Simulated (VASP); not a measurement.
# SrIr2: energy above the fitted minimum against volume, fitted and tested on a withheld row

System: SrIr2, 2 Sr and 4 Ir in the cell, space group Fd-3m. From the study “A VASP study of SrIr2 (LDA): structure first, properties next”.

Method: Birch-Murnaghan fit, LDA; plane waves and PAW (VASP 6.6.1). Spin-orbit coupling is left out, and with elements this heavy it would split and shift bands near the Fermi level. The k-sampling is coarse for a metal, so the Fermi level, pressures and the shape of the cell carry errors. Modes at Γ alone can't show that the crystal is stable at other wave vectors. No search among competing phases was made, and a listed structure need not be the one stable at ambient conditions. All values are for a static lattice at zero temperature.

The table, with one value held back:

```tsv
volume (Å³/atom)	energy above the fitted minimum (eV/atom)
17.193	0.04168
17.559	0.01786
17.924	?
18.29	0.00001
18.656	0.00382
19.022	0.01493
19.388	0.03251
```

**Question.** What energy above the fitted minimum should the row at volume = 17.924 Å³/atom hold? Fit a suitable law to the other rows.

**Law.** Energy against volume follows the Birch–Murnaghan form, which is a polynomial in the Eulerian strain: third order, a cubic in t = (V/18.29)^(−2/3) − 1. In symbols, E = c0 + c1 t + c2 t² + c3 t³, with energy above the fitted minimum in eV/atom.

**Fit.** Least squares on 6 rows gives c0 = 9.1541e-6, c1 = 0.0085808, c2 = 22.9333 and c3 = 8.97178.

```tsv
volume (Å³/atom)	t	computed	fit	computed − fit
17.193	0.042097	0.04168	0.041681	-0.000001
17.559	0.027565	0.01786	0.017859	0.000001
18.29	0	0.00001	0.000009	0.000001
18.656	-0.013122	0.00382	0.003825	-0.000005
19.022	-0.025822	0.01493	0.014924	0.000006
19.388	-0.038121	0.03251	0.032512	-0.000002
```

The slope vanishes at t = -1.87e-4, so the minimum lies at V = 18.29 × (1 + t)^(−3/2) = 18.3 Å³/atom. There B = V d²E/dV² = (4/9)(1 + t)² (d²E/dt²) / V = 178 GPa.

**Prediction.** At volume = 17.924 Å³/atom, t = 0.013567, so the law predicts 0.004369 eV/atom. The computed value is 0.00434 eV/atom, 0.000029 below the prediction. The row lies between fitted rows, so this is an interpolation. The miss is 9 times the rms residual of the fit, 0.000003.

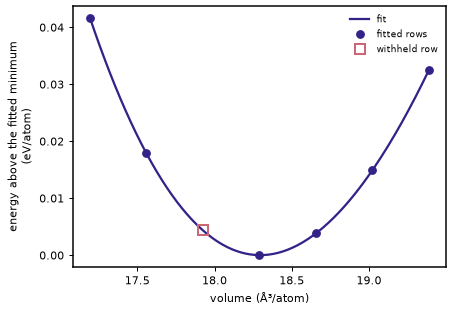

The rows, the fitted law and the withheld row.

Wall times in the study that this comes from, which may hold more runs than are used here (VASP, LDA, SrIr2, 6 atoms, cutoff 400 eV), all on 4 MPI ranks of AMD EPYC 7R43 (Zen 3), shared host:

| run | k-mesh | runs | wall time |
| --- | --- | --- | --- |
| cell relaxation | 5×5×5 | 2 | 13 to 38 s each |
| SCF | 5×5×5 | 7 | 11 to 16 s each |
| SCF and bands | 5×5×5 | 1 | 1.9 min |
| SCF and DOS | 7×7×7 | 1 | 22 s |
| DFPT phonons | 7×7×7 | 1 | 5.7 min |

[Lines on the potential files, build, host, timing and source positions are cut from VASP's logs without a mark.]

[Logs are printed without paths, hosts, clocks, repeated set-up lines and the standing remarks that a program may print on its own settings, such as how far it seeks lower states.]

[Hosts, paths, dates, database ids (printed as entryN), source tags and the programs' standing remarks are cut or masked in the printed files.]

[A measured line is paired with the nearest computed mode of its activity, which favours agreement.]

[In band tables of VASP the shares of atoms and orbitals are scaled to a sum of 1 inside the atoms' spheres.]
